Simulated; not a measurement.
# LiVSi₂O₆: contact shifts fall as the crystal warms

LiVSi₂O₆, monoclinic, space group C2/c (No. 15). Each V ion has spin 1; the little of its spin density that sits at the other nuclei shifts their NMR lines. That density was computed with PBEsol (U = 3.25 eV on V), relaxed atoms and all moments parallel, and scaled down to the polarisation that a field gives above the ordering temperature, as S(S + 1)/(T − θ), with θ set to zero, which leaves the size of the shifts rough.

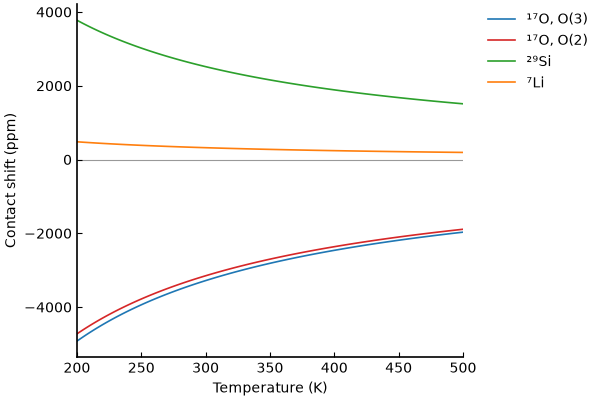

O(3) and O(2) shift about equally far; that of O(3) goes from −4480 ppm at 220 K to −2050 ppm at 480 K. Nearest V atoms: two at 2.07 Å from O(3); one at 1.92 Å from O(2). That doubling the temperature halves each shift follows from θ = 0 (Curie's law). Where the shift is negative, as on O(3) and O(2), the spin density at the nucleus points against the moments. Ordinary chemical shifts hardly change with temperature, so such a plot tells the two apart. Orbital shifts and those from an anisotropic g aren't included. The moment is taken as spin alone, though V in this state can carry an orbital part.

Measured cost: 18 s on 4 threads of Intel Xeon 6975P-C (Granite Rapids), shared host (SCF and fields at the nuclei, PBEsol+U, spin-polarised, LiVSi2O6, 20 atoms, k-mesh 4×4×4, cutoff 420 eV).
